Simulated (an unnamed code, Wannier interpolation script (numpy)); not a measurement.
## VRu: Hall response at cheaper and tighter settings

Cheaper and tighter settings are run for VRu. Which results move, and what do they cost?

Main program and level: unnamed code; PBE, plane waves, spinors with spin–orbit coupling; Wannier interpolation.

### Step 1. The starting structure

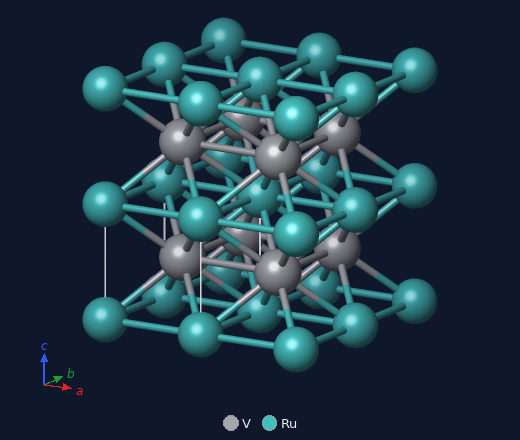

The cell as given, from a free direction (vanadium grey, ruthenium teal). 2×2×2 cells are drawn. Some periodic images of atoms are drawn too.

The cell is taken from the Crystallography Open Database. 

### Step 2. SCF on spinors, the unnamed code

Without spin–orbit coupling the anomalous Hall conductivity of a collinear magnet vanishes, so the run uses two-component states. It also sets the energy scale for the windows of the Wannier step. With the coupling on, the direction of the moments lowers the symmetry and decides which components may be finite. A path through the zone is solved too, as a test for the model.

Starting order: parallel moments, majority spin along (0.00, 0.00, 1.00).

input.yaml

```yaml
crystal:
  lattice:
    - [2.944, 0.0, 0.0]
    - [0.0, 2.944, 0.0]
    - [0.0, 0.0, 3.126]
  atoms:
    - { symbol: V, position: [0.5, 0.5, 0.5], spin: 1.5, spin_axis: [0.0, 0.0, 1.0] }
    - { symbol: Ru, position: [0.0, 0.0, 0.0], spin: 1.5, spin_axis: [0.0, 0.0, 1.0] }
kpoints:
  mp_grid: { grid: [6, 6, 6] }
  band_path:
    path:
      - [0.0, 0.0, 0.0]
      - [0.0, 0.5, 0.0]
      - [0.5, 0.5, 0.0]
      - [0.0, 0.0, 0.0]
      - [0.0, 0.0, 0.5]
      - [0.0, 0.5, 0.5]
    npoints: 15
scf:
  occupations: { method: fermi_dirac, width: 0.05 }
  n_extra_bands: 25
  max_iter: 120
hamiltonian:
  xc: pbe
  pseudopotentials: { kind: nc_fr }
magnetization:
  noncollinear: true
  spin_orbit: true
basis:
  ecutwfc: 800.0
output:
  write_bands: true
  eigenvalues: true
checkpoint:
  write: ck
```

Launch:

```
$ dft run input.yaml --threads 2 --pin off --max-ram 5120MiB --backend cpu --events-out ev --progress --plain --runs-dir out
```

Numbers of over 12 decimals in the logs are rounded to 6 here.

Output:

```text
Warning: basis.ecutwfc = 800 eV is below the records' recommended 1142.878222 eV, and the density's cutoff is lower with it unless basis.ecutrho_ratio is high enough to keep the records' density cutoff: compare with a run at a higher cutoff
scf.n_extra_bands = 25 over 29 filled bands (N_el = 29.0): the run solves 54 bands
Engine: dft, aarch64-unknown-linux-gnu
Pseudopotentials: kind: nc_fr
[...]
k-point 0: bands = [... 25 lower, 18.6700, 19.1492, 19.1492, 21.1594, 21.1594, 21.7566, 21.7566, 22.9409, ... 21 higher]
  k-point 1: bands = [... 25 lower, 18.6827, 19.3274, 19.3274, 20.7051, 20.7051, 21.8305, 21.8305, 22.3607, ... 21 higher]
  k-point 2: bands = [... 25 lower, 18.7803, 19.6161, 19.6161, 19.8190, 19.8190, 21.1612, 21.1612, 21.2423, ... 21 higher]
  k-point 39: bands = [... 25 lower, 18.7424, 18.8398, 18.8398, 20.9327, 20.9327, 21.3859, 21.3859, 22.2825, ... 21 higher]
[key lines of the parts left out:]
SCF converged after 28 iterations
Magnetization: |M| = 0.0000 μB,  M = (-0.0000, +0.0000, +0.0000) μB
Free energy (F): -4758.581946 eV
Fermi energy:    20.768813 eV
```

Run time: 78 s. Hardware: 2 threads of Arm Neoverse V1, shared host; peak memory 0.48 GiB; 2.6 min of CPU time.

Read from the output:

* Fermi energy: 20.77 eV
* magnetization: 0 μB

The moments are lost.

The cutoff lies under the one recommended for these potentials, to save time; total energies need not be converged at it.

### Step 3. Overlaps and projections

The dense sums are done on a tight-binding model made from this coarse mesh. The frozen window covers the Fermi energy, where the model has to be best; the outer window reaches high to give the trial orbitals states to project on.

Trial orbitals: V 4s, V 4p, V 3d, Ru 5s, Ru 5p and Ru 4d (36 spinor functions). The windows are counted from the Fermi energy of the run before: outer to 43.8 eV above it, frozen to 2.0 eV.

input.yaml, the sections that differ from step 2:

```yaml
kpoints:
  mp_grid: { grid: [6, 6, 6] }
checkpoint:
  read: ck
  post_process_only: true
output:
  wannier:
    kmesh: [4, 4, 4]
    projections:
      - { species: V, l: s, shell: 4 }
      - { species: V, l: p, shell: 4 }
      - { species: V, l: d, shell: 3 }
      - { species: Ru, l: s, shell: 5 }
      - { species: Ru, l: p, shell: 5 }
      - { species: Ru, l: d, shell: 4 }
    seedname: w
    disentanglement: { window: [12.73, 64.55], frozen_window: [12.73, 22.77] }
# crystal, scf, hamiltonian, magnetization, basis: as in step 2
```

Output:

```text
[...]
V: the file doesn't list 4p, so it is added from the neutral free atom
Ru: the file doesn't list 5p, so it is added from the neutral free atom
[...]
Crystal: 2 atoms, lattice volume = 27.093 Å³
Basis set: ecut = 800 eV, 1391 PW (Γ)
Bands: 54, of which v1, the nominal top of the filled ones, is band 29 counted from 1 (28 counted from 0)
Symmetry: 8 space group operations + 8 with time reversal
[...]
--- Band table (eV; the first three rows and the last of 40) ---
  k-point 0: bands = [... 25 lower, 18.6700, 19.1492, 19.1492, 21.1594, 21.1594, 21.7566, 21.7566, 22.9409, ... 21 higher]
  k-point 1: bands = [... 25 lower, 18.6827, 19.3274, 19.3274, 20.7051, 20.7051, 21.8305, 21.8305, 22.3607, ... 21 higher]
  k-point 2: bands = [... 25 lower, 18.7803, 19.6161, 19.6161, 19.8190, 19.8190, 21.1612, 21.1612, 21.2423, ... 21 higher]
  k-point 39: bands = [... 25 lower, 18.7424, 18.8398, 18.8398, 20.9327, 20.9327, 21.3859, 21.3859, 22.2825, ... 21 higher]
[key lines of the parts left out:]
Magnetization: |M| = 0.0000 μB,  M = (-0.0000, -0.0000, +0.0000) μB
Free energy (F): -4758.581946 eV
Fermi energy:    20.768813 eV
```

The job ended after 87 s (2 threads; peak memory 0.74 GiB).

The run warns that some states missed the solver's threshold; the test on the path below shows whether that reached the model.

The run wrote the overlaps, projections and energies for the next step.

### Step 4. Sums over the zone

The spin Berry curvature peaks sharply where spin–orbit coupling splits states near the Fermi energy, so the sum is repeated on finer meshes, and a temperature smooths the occupation step.

A script picks the subspace from the projections, lowers the spread by a short descent, and takes spin and orbital operators from the orthonormalised projections. Pairs of states closer than 0.02 eV are damped in the spin and orbital sums (the key broadening serves the optics alone). Meshes are rounded to multiples of the Wannier mesh, and the results are averaged over the point group, which imposes its zeros and equalities. The tops of the windows are set anew from the energies on the Wannier mesh. The key l_leaves_out drops the listed p shells from the orbital operator. Vectors are given as (σ_yz, σ_zx, σ_xy). The axis is that of the majority spin, which the programs print as a positive magnetization (up less down electrons); the magnetic moment of electrons points against their spin, so papers that count along it give the other sign.

berry.in

```
seed = w
model = projections
fermi_energy = 20.76881
temperature = 100
threads = 2
electrons = 13
meshes = 16 16 16  36 36 36  52 52 52
reduce_mesh = true
outer_window = 12.73 64.15
frozen_window = 12.73 22.77
subspace_iterations = 15
spread_steps = 150
start = atomic
l_leaves_out = 2 5  # p shells of the metals
broadening = 0.1
bands_file = bands.tsv
path = 0 0 0  0 0.5 0  0.5 0.5 0  0 0 0  0 0 0.5  0 0.5 0.5
check_window = 1.5
```

Launch:

```
$ python berry.py berry.in
```

Output:

```text
Wannier interpolation of Berry-phase quantities

 bands 88, functions 36, k-points 64 (4 4 4), neighbours 6
 states in the outer window: 64 to 70; frozen: 16 to 24
 subspace: Omega_I = 26.4695 A^2 after 15 iterations; least singular value of the projections 3.77e-02; spread descent 39 steps; share on the trial orbitals 0.9856
 total spread 42.3463 A^2
   n      centre (A)                     spread (A^2)
   1    1.4720    1.4720    1.5630     1.4799
   2    1.4720    1.4720    1.5630     1.4799
   3    1.4720    1.4720    1.5630     1.7783
   4    1.4720    1.4720    1.5630     1.7783
   5    1.4720    1.4720    1.5630     1.7812
   6    1.4720    1.4720    1.5630     1.7812
[...]
sums are averaged over 32 operations of the point group (16 with time reversal)
 Fermi level of the model for 13 electrons at 100 K: 20.8062 eV (+37 meV from the typed one)

 bands on the path within 1.5 eV of the Fermi level: miss against the run's own, r.m.s. 35.2 meV, largest 241 meV (1198 levels)
 model ready after 10 s

 anomalous Hall conductivity at the Fermi level (S/cm)
   mesh            T = 0: yz          zx          xy    |  T: yz          zx          xy       seconds   points summed
   16   16   16          0.0         0.0         0.0  |         0.0         0.0         0.0       5.7      4096
   36   36   36          0.0         0.0         0.0  |         0.0         0.0         0.0       7.2      4800
   52   52   52          0.0         0.0         0.0  |         0.0         0.0         0.0      18.5     12544
 mesh 16 16 16: spin Hall z:xy x:yz y:zx    -135.0     -43.0     -43.3; orbital    4187.4    3535.1    3644.0; Nernst   0.000   0.000   0.000
 mesh 36 36 36: spin Hall z:xy x:yz y:zx     -58.0     132.4     167.1; orbital    4209.7    3622.8    3617.2; Nernst   0.000   0.000   0.000
 mesh 52 52 52: spin Hall z:xy x:yz y:zx     -65.6      77.3     105.0; orbital    4215.8    3616.1    3624.3; Nernst   0.000   0.000   0.000
 largest part removed by the averaging on the shifted mesh 16 16 16 (noise of model and mesh): ahc 0, shc 73, ohc 287

 at the Fermi level, T = 100 K: states below 12.997, density of states 3.409 /eV a cell
[...]
plasma energies xx yy zz (eV):    5.920    5.920    5.470
[...]
spin Hall conductivity ((hbar/e) S/cm); rows current, columns field
   x         0.0        0.0        0.0
             0.0        0.0       77.3
             0.0     -105.0        0.0
   y         0.0        0.0      -77.3
             0.0        0.0        0.0
           105.0        0.0        0.0
   z         0.0      -65.6        0.0
            65.6        0.0        0.0
             0.0        0.0        0.0
 orbital (atom-centred) Hall conductivity ((hbar/e) S/cm); rows current, columns field
   x         0.0        0.0        0.0
             0.0        0.0     3616.1
             0.0    -3624.3        0.0
   y         0.0        0.0    -3616.1
             0.0        0.0        0.0
          3624.3        0.0        0.0
   z         0.0     4215.8        0.0
         -4215.8        0.0        0.0
             0.0        0.0        0.0
[...]
done after 42 s
```

It took 42 s on 2 threads; peak memory 0.33 GiB; 77 s of CPU time.

Counting electrons on the dense mesh moves the Fermi energy by +37 meV from the typed one; the mesh and smearing of the self-consistent run and the miss of the model all enter. All sums of the script use the moved value.

The model follows the run's bands within 1.5 eV of the Fermi energy to 35 meV r.m.s. and 241 meV at worst, inside the 50 and 400 meV that were set as limits.

On the meshes from coarse to fine the spin Hall component z:xy at 100 K reads -135, -58 and -66 (hbar/e) S/cm. The last step changes it by about 12 %, so the sum is not converged.

T = 100 K, mesh [52, 52, 52]. Table of spin Hall conductivity by shift of the Fermi energy, zero at the neutral filling; values in (hbar/e) S/cm:

```csv
shift of the Fermi energy (eV),z:xy,x:yz,y:zx
-1.4,34.4,30.1,-5.20
-1.2,-14.3,-2.50,87.0
-1.0,-45.8,32.5,11.5
-0.8,-48.6,-17.2,-18.2
-0.6,-49.4,-19.1,-19.5
-0.4,-43.7,-3.4,-0.4
-0.2,18.7,122,179
0.0,-65.6,77.3,105
0.2,280,93.9,21.1
0.4,197,138,129
0.6,543,-42.4,-44.3
0.8,280,-103,-41.7
1.0,581,-135,-88.8
1.2,623,52.3,67.1
1.4,64.8,-31.5,-38.2
```

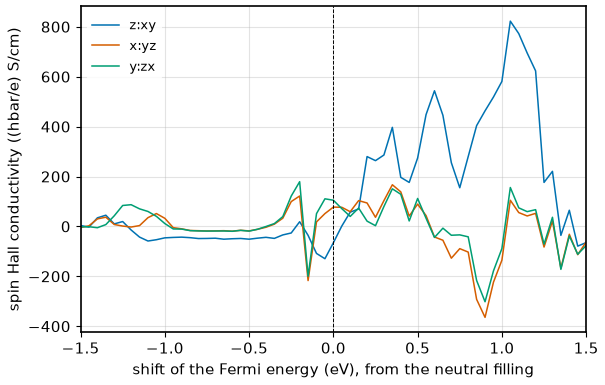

Spin Hall conductivity against shift of the Fermi energy.

### Step 5. The state with spin–orbit coupling, the unnamed code

The chain is run anew with the cutoff, the self-consistent mesh, the Wannier mesh and the top of the frozen window raised together, so their effects aren't told apart.

Starting order: parallel moments, majority spin along (0.00, 0.00, 1.00).

input.yaml, the sections that differ from step 3:

```yaml
kpoints:
  mp_grid: { grid: [7, 7, 7] }
  band_path:
    path:
      - [0.0, 0.0, 0.0]
      - [0.0, 0.5, 0.0]
      - [0.5, 0.5, 0.0]
      - [0.0, 0.0, 0.0]
      - [0.0, 0.0, 0.5]
      - [0.0, 0.5, 0.5]
    npoints: 15
basis:
  ecutwfc: 910.0
output:
  write_bands: true
  eigenvalues: true
checkpoint:
  write: ck
# crystal, scf, hamiltonian, magnetization: as in step 3
```

Launch:

```
$ dft run input.yaml --threads 2 --pin off --max-ram 5120MiB --backend cpu --events-out ev --progress --plain --runs-dir out
```

Output:

```text
[...]
Crystal: 2 atoms, lattice volume = 27.093 Å³
Basis set: ecut = 910 eV, 1679 PW (Γ)
Bands: 54, of which v1, the nominal top of the filled ones, is band 29 counted from 1 (28 counted from 0)
Symmetry: 8 space group operations + 8 with time reversal
[...]
k-points: 40 of 343 (time reversal used)
[...]
k-point 0: bands = [... 25 lower, 18.7059, 19.1163, 19.2015, 21.0781, 21.2866, 21.6545, 21.8439, 22.8211, ... 21 higher]
  k-point 1: bands = [... 25 lower, 18.7136, 19.2495, 19.3289, 20.7354, 20.9430, 21.6969, 21.8846, 22.3582, ... 21 higher]
  k-point 2: bands = [... 25 lower, 18.7600, 19.6132, 19.6705, 19.8887, 20.0948, 21.3101, 21.3992, 21.6432, ... 21 higher]
  k-point 39: bands = [... 25 lower, 18.6214, 18.7780, 18.8860, 20.9694, 21.0291, 21.4051, 21.4634, 22.0902, ... 21 higher]
[key lines of the parts left out:]
SCF converged after 22 iterations
Magnetization: |M| = 0.3685 μB,  M = (-0.0000, -0.0000, +0.3685) μB
Free energy (F): -4759.034614 eV
Fermi energy:    20.775232 eV
```

The job ended after 74 s (2 threads; peak memory 0.54 GiB; 2.5 min of CPU time).

This step gave:

| Property | Result |
| --- | --- |
| Fermi energy | 20.78 eV |
| magnetization | 0.3685 μB |

The largest moment ends at 0.34 μB, far under the largest typed one.

Against the run before, the free energy moves by -226 meV an atom.

### Step 6. Overlaps and projections

The Wannier step is made anew for this run.

Trial orbitals: V 4s, V 4p, V 3d, Ru 5s, Ru 5p and Ru 4d (36 spinor functions). The windows are counted from the Fermi energy of the run before: outer to 43.8 eV above it, frozen to 3.0 eV.

input.yaml, the sections that differ from step 5:

```yaml
kpoints:
  mp_grid: { grid: [7, 7, 7] }
checkpoint:
  read: ck
  post_process_only: true
output:
  wannier:
    kmesh: [5, 5, 5]
    projections:
      - { species: V, l: s, shell: 4 }
      - { species: V, l: p, shell: 4 }
      - { species: V, l: d, shell: 3 }
      - { species: Ru, l: s, shell: 5 }
      - { species: Ru, l: p, shell: 5 }
      - { species: Ru, l: d, shell: 4 }
    seedname: w
    disentanglement:
      window: [12.68, 64.55]
      frozen_window: [12.68, 23.78]
      conv_tol: 1.0e-07
      mix: 0.5
    minimise: true
    conv_tol: 1.0e-05
    max_iter: 1500
    write_tb: true
    ahc: { kmesh: [15, 15, 15], sigma_tolerance_s_per_cm: 50.0 }
# crystal, scf, hamiltonian, magnetization, basis: as in step 5
```

Output:

```text
[...]
V: the file doesn't list 4p, so it is added from the neutral free atom
Ru: the file doesn't list 5p, so it is added from the neutral free atom
[...]
Crystal: 2 atoms, lattice volume = 27.093 Å³
Basis set: ecut = 910 eV, 1679 PW (Γ)
Bands: 54, of which v1, the nominal top of the filled ones, is band 29 counted from 1 (28 counted from 0)
Symmetry: 8 space group operations + 8 with time reversal
[...]
k-point 2: bands = [... 25 lower, 18.7600, 19.6132, 19.6705, 19.8887, 20.0948, 21.3101, 21.3992, 21.6432, ... 21 higher]
  k-point 39: bands = [... 25 lower, 18.6214, 18.7780, 18.8860, 20.9694, 21.0291, 21.4051, 21.4634, 22.0902, ... 21 higher]
Wannier search: line search 1 of at most 1500: gauge-dependent spread (as the search counts it) 16.7279158 Å², largest recent change 7.8e0 Å² and fall left 5.9e-2 Å² against conv_tol 1.0e-5 Å², 0 stops escaped
[key lines of the parts left out:]
Magnetization: |M| = 0.3685 μB,  M = (+0.0000, -0.0000, +0.3685) μB
Free energy (F): -4759.034614 eV
Fermi energy:    20.775232 eV
```

It took 3.8 min on 2 threads; peak memory 1.4 GiB; 7.6 min of CPU time.

This step gave:

* gauge-invariant spread: 27.20 Å²
* total spread: 32.79 Å²
* line searches of the spread: 32
* subspace iterations: 172
* mean miss of frozen states between mesh points: 0.002559 eV

The run warns that some states missed the solver's threshold; the test on the path below shows whether that reached the model.

(Continued in part 2 of 3.)

[Logs and program files are shortened in this print: banners, set-up blocks, solver, clock and traceback lines can be left out without a mark of their own.]

[Logs are printed without paths, hosts, clocks, repeated set-up lines and the standing remarks that a program may print on its own settings, such as how far it seeks lower states.]

[Hosts, paths, dates, database ids (printed as entryN), source tags and the programs' standing remarks are cut or masked in the printed files.]

[Where a cell is said to come from a database of computed structures, the database is the Materials Project.]

[Lattice constants of own cells that a recipe calls measured were typed without a cited source.]
